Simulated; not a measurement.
# Relaxation around an S vacancy in Li₉S₃N

An S vacancy in Li₉S₃N, a crystal with space group Pm3̄m: charge state +1, in a supercell of 25 atoms whose total spin moment was set to 1 μB. The atoms were relaxed with PBEsol.

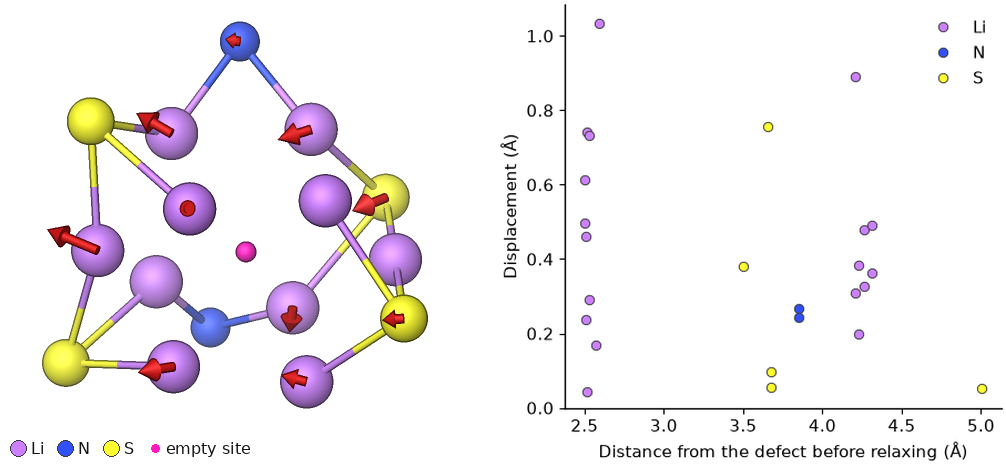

Left: the surroundings of the defect before relaxing, with arrows that show the displacements. Right: how far each atom moves.

The nearest neighbours of the empty site are ten Li. Some of them move toward it and others away: Li from 2.50–2.59 Å to 2.11–3.43 Å. Two S from farther out come as near as that, 2.92–3.21 Å away. The largest displacement is 1.03 Å; beyond 3.9 Å, half the shortest distance between a defect and its periodic image, no atom moves by more than 0.90 Å.

Cost of the run (relaxation of atoms, PBEsol, spin-polarised, Li18S5N2, 25 atoms, charge +1, k-mesh 1×1×1, cutoff 420 eV): 27 s of wall time on 4 threads of Arm Neoverse V2, shared host.
